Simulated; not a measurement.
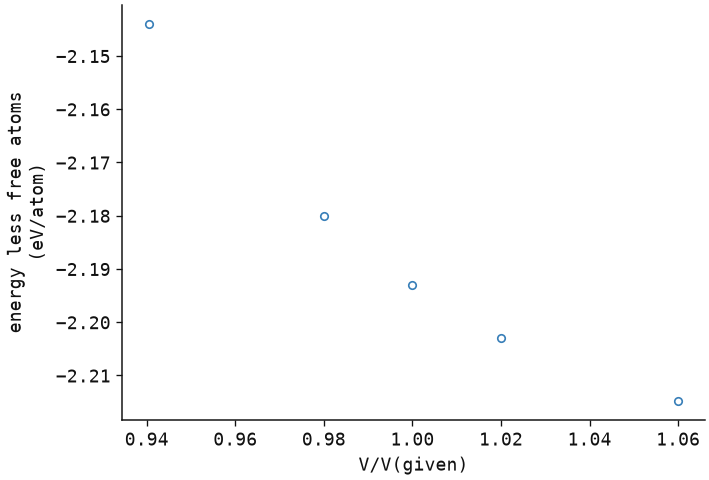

The picture above shows the energy less free atoms against V/V(given) for Tl, space group P6_3/mmc (No. 194).

Starting cell:
```
CELL_PARAMETERS angstrom
3.45600 0.00000 0.00000
-1.72800 2.99298 0.00000
0.00000 0.00000 5.52500
ATOMIC_POSITIONS crystal
Tl 0.33333 0.66667 0.25000
Tl 0.66667 0.33333 0.75000
```

Calculation: periodic Kohn-Sham DFT of a crystal at fixed atoms, scaled to the stated factor times the given cell; pressure positive in compression, energy less spherical unpolarised free atoms. Level: PBE, no spin-orbit coupling.

method all-electron LAPW; relativity scalar; k mesh 12×12×7; occupations Fermi–Dirac; smearing width 0.03 eV; basis error target 0.5 (meV/atom); nucleus Gaussian.

V(given) is 28.57 Å³/atom.

From this curve and the settings, what does the calculation give for the pressure at the same points?

The pressure falls from 6.265 GPa at V/V(given) 0.941 to 1.016 GPa at 1.060.

```json
{"V/V(given)": "0.941", "pressure (GPa)": "6.265"}
{"V/V(given)": "0.980", "pressure (GPa)": "4.098"}
{"V/V(given)": "1.000", "pressure (GPa)": "3.183"}
{"V/V(given)": "1.020", "pressure (GPa)": "2.372"}
{"V/V(given)": "1.060", "pressure (GPa)": "1.016"}
```

Caveats: no spin-orbit coupling on heavy atoms; the volumes run don't bracket the minimum of the energy, so any equilibrium value is extrapolated; shape and atomic fractions are frozen while scaling, which makes layered, chain and framework solids too stiff.

Timing: 5 timed runs behind this (inputs of 2 atoms) took 43 to 73 s of wall time each (median 43 s), on one thread (processor not recorded). The program was a development build.
